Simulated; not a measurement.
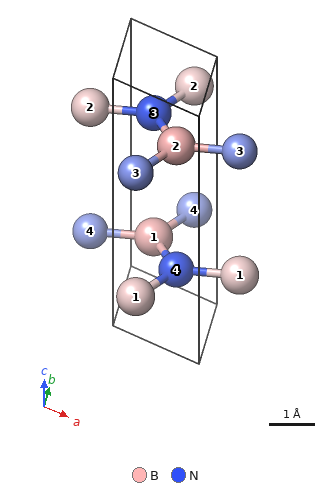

The structure as given in the input (ball-and-stick view of the cell of the calculation, seen at an oblique angle; neighbours outside the cell are drawn fainter; atoms are numbered from 1 in the order of the input). Near neighbours in the crystal (not all of them lie inside the picture): B has 3 N at 1.44 Å; N has 3 B at 1.44 Å.

## Field-gradient calculation of BN

BN (P6₃/mmc, 4 atoms in the cell), computed with DFT, PBE, plane-wave PAW, default files, scalar-relativistic, frozen cores, no spin polarisation.

The structure derives from an entry of the Crystallography Open Database. Figures and captions count atoms from 1; the log counts them from 0 in places.

## Input file
```yaml
crystal:
  lattice:
    - [2.49824, 0.0, 0.0]
    - [-1.24912, 2.1635393048, 0.0]
    - [0.0, 0.0, 6.6357]
  atoms:
    - { symbol: B, position: [0.3333333333, 0.6666666667, 0.25] }
    - { symbol: B, position: [0.6666666667, 0.3333333333, 0.75] }
    - { symbol: "N", position: [0.3333333333, 0.6666666667, 0.75] }
    - { symbol: "N", position: [0.6666666667, 0.3333333333, 0.25] }
kpoints:
  mp_grid: { grid: [14, 14, 5] }
scf:
  occupations: { method: fermi_dirac, width: 0.02 }
hamiltonian:
  xc: pbe
  pseudopotentials: { kind: paw, frozen_core: stored }
output:
  forces: true
  stress: true
  populations: true
  efg: { quadrupole_moments_barn: { B: 0.04059, "N": 0.02044 } }
  write_density: true
  write_potential: true
  elf: true
  volumetric_format: npy
```

Launched with:
```bash
dft run input.yaml --threads 4 --pin off --max-ram 8192MiB --backend cpu --events-out ev --progress --plain --runs-dir out
```

## What the program printed
```
Engine: dft, x86_64-unknown-linux-gnu
Pseudopotentials: kind: paw
Pseudopotential: B, paw, valence charge 3, recommended cutoff 420 eV (normal), B.paw
Pseudopotential: N, paw, valence charge 5, recommended cutoff 420 eV (normal), N.paw
Functional definition: PBE
  parameter kappa = 0.804
  parameter beta = 0.06672455060314922
  exchange = pbe_x(kappa = kappa, mu = beta*pi^2/3)
  correlation = pbe_c(beta = beta)
Crystal: 4 atoms, lattice volume = 35.866 Å³
Basis set: ecut = 420 eV, 689 PW (Γ), exchange–correlation on 36×36×90 points (8 copies of the dense FFT grid, shifted against one another)
Bands: 12, of which v1, the nominal top of the filled ones, is band 8 counted from 1 (7 counted from 0)
Symmetry: 24 space group operations
Space group: P63/mmc (ITA 194), of the structure as read, at distance tolerance 3.3e-5 Å
k-points: 72 of 980
Non-local potential: B, projectors of the file, l = 0: 2, l = 1: 2, l = 2: 1
Non-local potential: N, projectors of the file, l = 0: 2, l = 1: 2, l = 2: 1
PAW form: soft (Blöchl's): semilocal exchange-correlation on the pseudo side does not see the compensation charge
PAW one-centre angular grid: B, 110 points (default); XC on 64 Gauss nodes
PAW one-centre angular grid: N, 110 points (default); XC on 64 Gauss nodes
Initial density: superposition of atomic densities (neutral atoms: chi_scale 0, normalization atom), corrected by the library's trained network
Initial wavefunctions: pseudopotential atomic-orbital guess
Functional: x = pbe(κ = 0.804, μ = 0.2195149727645171), c = pbe(β = 0.06672455060314922)
SCF iter   1: F=—  HF=-1084.800496 eV  |F-HF|=—  |Δ(HF+E_count)|=         —  Δρ=1.47e-3  dr2=2.09e-4  ethr=1.77e-3  ⟨swp⟩=6.3  Hψ=5412  notcnv=0
preconditioner: auto → none  [insulator: Δε(μ)=4.262 eV  Ē_g=15.892 eV  σ=0.020 eV  W_gap=1.00  n_scr=4 (ndim 8)  ℏωp=24.8 eV  f_vac=0.022  D(μ)=0.00/eV (n_scr^D=0)  ε∞_Penn≈3.4]
SCF iter   2: F=—  HF=-1084.801542 eV  |F-HF|=—  |Δ(HF+E_count)|=   1.05e-3  Δρ=7.40e-4  dr2=4.15e-5  ethr=1.30e-6  ⟨swp⟩=2.2  Hψ=2222  notcnv=0
SCF iter   3: F=—  HF=-1084.801848 eV  |F-HF|=—  |Δ(HF+E_count)|=   3.06e-4  Δρ=3.28e-4  dr2=8.78e-6  ethr=2.60e-7  ⟨swp⟩=2.0  Hψ=1414  notcnv=0
iter 4 did not close the SCF: its close was put off for the readings that it lacked (scf_convergence_deferred on its scf_iter line)
SCF iter   4: F=-1084.801918 eV  HF=-1084.801918 eV  |F-HF|=3.48e-7  |Δ(HF+E_count)|=   6.97e-5  Δρ=2.35e-5  dr2=6.58e-8  ethr=5.49e-8  ⟨swp⟩=2.0  Hψ=1440  notcnv=0
iter 5 did not close the SCF: its close was put off for the readings that it lacked (scf_convergence_deferred on its scf_iter line)
SCF iter   5: F=-1084.801918 eV  HF=-1084.801918 eV  |F-HF|=6.63e-9  |Δ(HF+E_count)|=   3.78e-7  Δρ=4.49e-6  dr2=4.52e-9  ethr=4.11e-10  ⟨swp⟩=2.0  Hψ=1434  notcnv=0
SCF iter   6: F=-1084.801918 eV  HF=-1084.801918 eV  |F-HF|=1.70e-10  |Δ(HF+E_count)|=   8.81e-9  Δρ=6.10e-7  dr2=8.06e-11  ethr=2.83e-11  ⟨swp⟩=5.0  Hψ=4641  notcnv=0
SCF 1 converged in 6 iterations: F = -1084.801918 eV  dr2 = 8.06e-11
  greatest PAW one-centre occupation: 0.798 electrons in one spin orbital (limit 2), on the N atom at site 3 (counted from 0), in its partial waves of l = 0
```

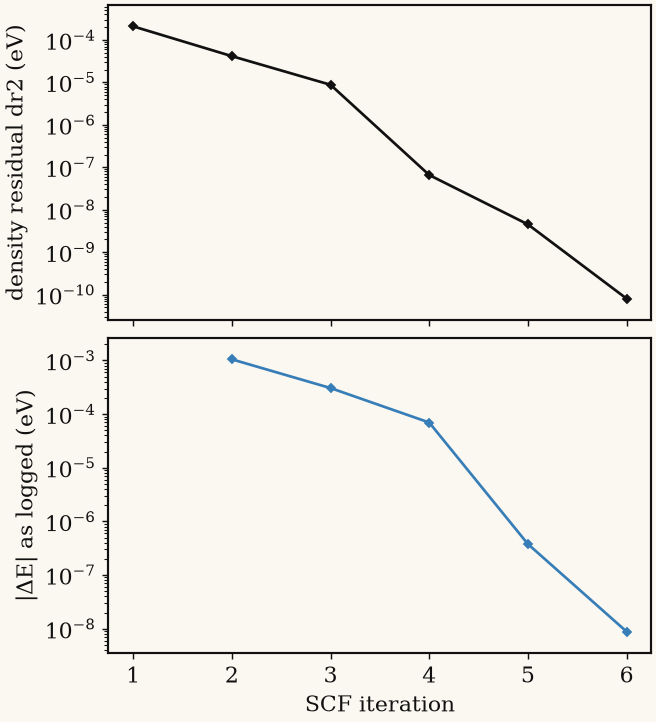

Convergence of the self-consistent field: density residual dr2 and size of the energy change against the SCF iteration. The residual falls at every step.

```
SCF converged after 6 iterations
Free energy (F): -1084.801918 eV
Harris-Foulkes:  -1084.801918 eV  (|F-HF|=1.70e-10)
Internal energy: -1084.801918 eV  (E = F + TS)
E sigma→0 (E₀):  -1084.801918 eV
Fermi energy:    6.969524 eV
--- Per-component energies (eV) ---
  E_band       = -37.450041
  E_kinetic    = 367.633281
  E_local      = -693.889862  (includes V_loc(G=0)·N_el)
  E_nonlocal   = 115.818452
  E_hartree    = 223.929353
  E_xc         = -184.631000
  E_vxc        = -229.079901  (∫ρ·V_xc dr)
  E_paw        = -413.731132  (= ΣΔE_a)
  E_vpaw       = -45.791049  (= ΣTr[D̂ρ^β])
  E_aug_tail   = 0.000198  (compensation charges beyond the density's cutoff)
  E_ewald      = -499.931209
  E_smearing   = -0.000000  (= −TS)
  E_closure    = 0.000000  (closes the sum)
  Σ components = -1084.801918   (vs F -1084.801918, Δ=0.00e0)
--- Forces (eV/Å), atoms counted from 1 ---
  atom   1  B      0.00000000    -0.00000000    -0.00000000
  atom   2  B     -0.00000000     0.00000000     0.00000000
  atom   3  N     -0.00000000    -0.00000000    -0.00000000
  atom   4  N      0.00000000     0.00000000     0.00000000
  max |Σ_I F_I| component: 9.25e-18 eV/Å
--- Stress (GPa, compression-positive) ---
        6.121116      -0.000000       0.000000
        0.000000       6.121116       0.000000
        0.000000       0.000000       2.984330
  P = ⅓ Tr σ = 5.0755 GPa (50.755 kbar)
--- PAW observables at the nuclei: V_zz in 10²¹ V/m², potentials from the cell's mean, atoms counted from 1 ---
  atom   1  B  V_zz =    +2.923145   η = 0.0000   by run symmetry: allowed   C_q = +2.8690 MHz
            electrostatic potential = -322.385648 V   contact ρ = none
  atom   2  B  V_zz =    +2.923145   η = 0.0000   by run symmetry: allowed   C_q = +2.8690 MHz
            electrostatic potential = -322.385648 V   contact ρ = none
  atom   3  N  V_zz =    -0.352973   η = 0.0000   by run symmetry: allowed   C_q = -0.1745 MHz
            electrostatic potential = -512.229081 V   contact ρ = none
  atom   4  N  V_zz =    -0.352973   η = 0.0000   by run symmetry: allowed   C_q = -0.1745 MHz
            electrostatic potential = -512.229081 V   contact ρ = none
--- Band table (eV; the first three rows and the last of 72) ---
  k-point 0: bands = ["-13.0436", "-12.7483", "-1.4564", "0.6704", "3.4723", "3.4723", "3.5094", "3.5094", "10.0608", "15.1420", "16.4271", "16.4271"]
  k-point 1: bands = ["-13.0169", "-12.7782", "-1.2885", "0.4154", "3.4759", "3.4759", "3.5053", "3.5053", "10.5205", "14.5372", "16.4388", "16.4388"]
  k-point 2: bands = ["-12.9458", "-12.8546", "-0.8241", "-0.1831", "3.4852", "3.4852", "3.4961", "3.4961", "11.7011", "13.1939", "16.4691", "16.4691"]
  k-point 71: bands = ["-9.2505", "-9.2420", "-3.2744", "-3.2345", "-2.1425", "-2.1303", "4.6560", "4.7675", "9.4715", "9.5648", "16.5348", "17.3780"]
--- Löwdin populations: 4 sites ---
  site symbol       q [e]
     0      B      2.6043
     1      B      2.6043
     2      N      5.3379
     3      N      5.3379
  spilling = 0.007228 (of n_electrons = 16.000000)
```

## File populations.tsv
```
# site	symbol	l	j	q
# orbitals = lowdin
# n_electrons = 16.000000
# spilling = 0.007228
0	B	0_2S	-	0.623139
0	B	1_2P	-	1.981139
1	B	0_2S	-	0.623139
1	B	1_2P	-	1.981139
2	N	0_2S	-	1.148507
2	N	1_2P	-	4.189388
3	N	0_2S	-	1.148507
3	N	1_2P	-	4.189388
```

## File rho_z.tsv
```
# z_ang	rho[e/angstrom^3]
# format = dft-planar-average/11
# lattice	2.498240000	0.000000000	0.000000000
# lattice	-1.249120000	2.163539305	0.000000000
# lattice	0.000000000	0.000000000	6.635700000
# sites	4
# site	5	0.000000000	1.442359537	1.658925000
# site	5	1.249120000	0.721179768	4.976775000
# site	7	0.000000000	1.442359537	4.976775000
# site	7	1.249120000	0.721179768	1.658925000
0.000000	3.012373e-2
0.147460	3.390591e-2
0.294920	4.638420e-2
0.442380	7.091784e-2
0.589840	1.135752e-1
0.737300	1.835739e-1
0.884760	2.949041e-1
1.032220	4.639506e-1
1.179680	6.986471e-1
1.327140	9.639375e-1
1.474600	1.177881e0
1.622060	1.277353e0
1.769520	1.243855e0
1.916980	1.082469e0
2.064440	8.321242e-1
2.211900	5.737886e-1
2.359360	3.712406e-1
2.506820	2.330500e-1
2.654280	1.443944e-1
2.801740	8.949986e-2
2.949200	5.682814e-2
3.096660	3.890634e-2
3.244120	3.104969e-2
3.391580	3.104969e-2
3.539040	3.890634e-2
3.686500	5.682814e-2
3.833960	8.949986e-2
3.981420	1.443944e-1
4.128880	2.330500e-1
4.276340	3.712406e-1
4.423800	5.737886e-1
4.571260	8.321242e-1
4.718720	1.082469e0
4.866180	1.243855e0
5.013640	1.277353e0
5.161100	1.177881e0
5.308560	9.639375e-1
5.456020	6.986471e-1
5.603480	4.639506e-1
5.750940	2.949041e-1
5.898400	1.835739e-1
6.045860	1.135752e-1
6.193320	7.091784e-2
6.340780	4.638420e-2
6.488240	3.390591e-2
```

## File v_z.tsv
```
# z_ang	v_es[eV]	v_tot[eV]
# format = dft-planar-average/11
# xc	pbe
# density_cutoff_ev	1680
# datasets	B=:simpson_from_first_knot:soft	N=:simpson_from_first_knot:soft
# lattice	2.498240000	0.000000000	0.000000000
# lattice	-1.249120000	2.163539305	0.000000000
# lattice	0.000000000	0.000000000	6.635700000
# sites	4
# site	5	0.000000000	1.442359537	1.658925000
# site	5	1.249120000	0.721179768	4.976775000
# site	7	0.000000000	1.442359537	4.976775000
# site	7	1.249120000	0.721179768	1.658925000
0.000000	1.015609e1	5.273556e0
0.147460	1.008895e1	5.636650e0
0.294920	9.899041e0	4.659095e0
0.442380	9.508953e0	3.181363e0
0.589840	8.846141e0	1.359209e0
0.737300	7.720743e0	-1.097492e0
0.884760	5.955837e0	-4.370743e0
1.032220	2.365925e0	-9.536963e0
1.179680	-3.590194e0	-1.700909e1
1.327140	-1.038344e1	-2.507143e1
1.474600	-1.589442e1	-3.155530e1
1.622060	-1.852162e1	-3.455767e1
1.769520	-1.763014e1	-3.356539e1
1.916980	-1.342059e1	-2.863711e1
2.064440	-7.017311e0	-2.111910e1
2.211900	-3.781631e-1	-1.304003e1
2.359360	4.477240e0	-6.661296e0
2.506820	6.966476e0	-2.556638e0
2.654280	8.342000e0	1.724091e-1
2.801740	9.226044e0	2.390242e0
2.949200	9.730312e0	3.875122e0
3.096660	1.001409e1	5.373190e0
3.244120	1.013761e1	5.442659e0
3.391580	1.013761e1	5.442659e0
3.539040	1.001409e1	5.373190e0
3.686500	9.730312e0	3.875122e0
3.833960	9.226044e0	2.390242e0
3.981420	8.342000e0	1.724091e-1
4.128880	6.966476e0	-2.556638e0
4.276340	4.477240e0	-6.661296e0
4.423800	-3.781631e-1	-1.304003e1
4.571260	-7.017311e0	-2.111910e1
4.718720	-1.342059e1	-2.863711e1
4.866180	-1.763014e1	-3.356539e1
5.013640	-1.852162e1	-3.455767e1
5.161100	-1.589442e1	-3.155530e1
5.308560	-1.038344e1	-2.507143e1
5.456020	-3.590194e0	-1.700909e1
5.603480	2.365925e0	-9.536963e0
5.750940	5.955837e0	-4.370743e0
5.898400	7.720743e0	-1.097492e0
6.045860	8.846141e0	1.359209e0
6.193320	9.508953e0	3.181363e0
6.340780	9.899041e0	4.659095e0
6.488240	1.008895e1	5.636650e0
```

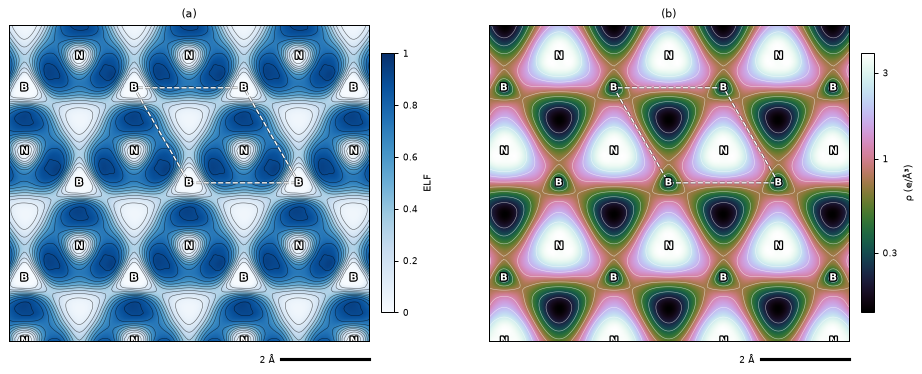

(a) electron localisation function; (b) valence electron density on the (001) plane of the conventional cell. The plane passes through B and N nuclei. Away from the nuclei the density in this plane falls to 0.14 e/Å³ at its lowest. In a PAW calculation such maps are meaningful between the atoms, not at the nuclei.

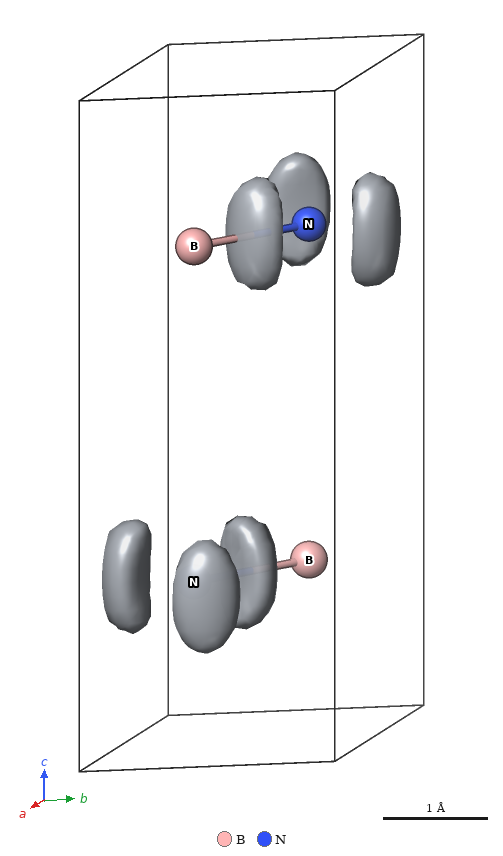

Isosurface of the ELF at 0.85 (grey), seen slightly off an axis. Only the valence region is drawn (cores and ρ < 0.01 e/Å³ removed). Sticks mark near contacts. The outline is the cell set on symmetry axes. Profiles from the grid: B–N (1.44 Å): the ELF peaks at about 0.95 between the atoms (a shared but strongly polarised pair).

## Summary

| quantity | value |
| --- | --- |
| outcome | converged |
| space group (tolerance 0.01 Å) | P6₃/mmc (194) |
| electrons treated | 16 |
| free energy | −1084.8019 eV |
| Fermi energy | 6.970 eV |
| gap on the k-point mesh | 4.27 eV |
| pressure | 5.08 GPa |
| field gradient V_zz (10²¹ V/m²) | B 2.92, B 2.92, N −0.35, N −0.35 |
| largest force (length of the vector), held atoms and coordinates included | under 0.001 eV/Å |
| hardware | 4 threads of AMD EPYC (Zen 3), 189 GiB of memory available, shared host |
| wall time | 2.7 s (CPU time 4.3 s) |
| peak memory | 0.35 GiB |
